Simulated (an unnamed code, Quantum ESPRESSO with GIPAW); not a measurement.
# How the field shapes the ¹⁷O line of CO₂

CO₂, orthorhombic, space group Pna2₁ (No. 33). The magnetic shielding tensors come from a GIPAW calculation (PBEsol, Quantum ESPRESSO), after the atoms had been relaxed in the given cell. The field gradients at the nuclei come from a PBEsol calculation by the unnamed code on the same atoms. ¹⁷O has spin 5/2. Drawn is its central transition under fast spinning, to second order in the quadrupolar coupling, with 1.1 ppm of broadening; dotted lines mark the isotropic shifts.

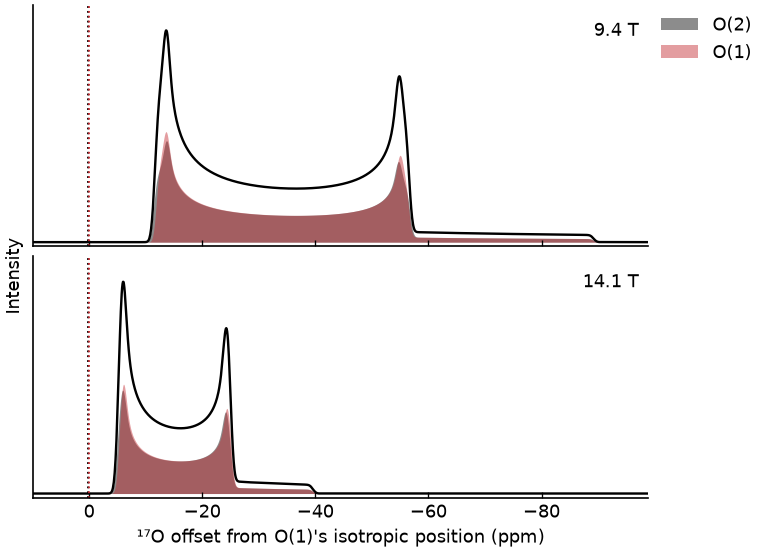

```
site       neighbours  atoms in the computed cell  offset (ppm)  C_Q (MHz)     η
O(2)  one C at 1.17 Å                           4           0.3       4.19  0.05
O(1)  one C at 1.17 Å                           4           0.0       4.18  0.03
```

The steps and horns of the line aren't separate sites; they belong to crystallites turned differently against the field. The second-order effect pulls the line to the right of its isotropic position, the centre of gravity of O(2) by 35.8 ppm at 9.4 T and by 15.9 ppm at 14.1 T. In ppm it falls with the square of the field, so the line also narrows by the same factor, 2.2. CO₂ is solid only when cold or compressed.

Measured cost of this study's runs, whether or not they are used above (PBEsol, CO2, 12 atoms), on shared hosts:

| program | run | k-mesh | cutoff | hardware | wall time |
| --- | --- | --- | --- | --- | --- |
| unnamed code | SCF and fields at the nuclei | 2×5×3 | 420 eV | 4 threads of AMD EPYC 9R45 (Zen 5) | 0.71 s |

Each time is that of one step. Some steps read the files of earlier runs, which need not all be listed here.

[This study's Quantum ESPRESSO runs used a patched development version (8.0dev).]
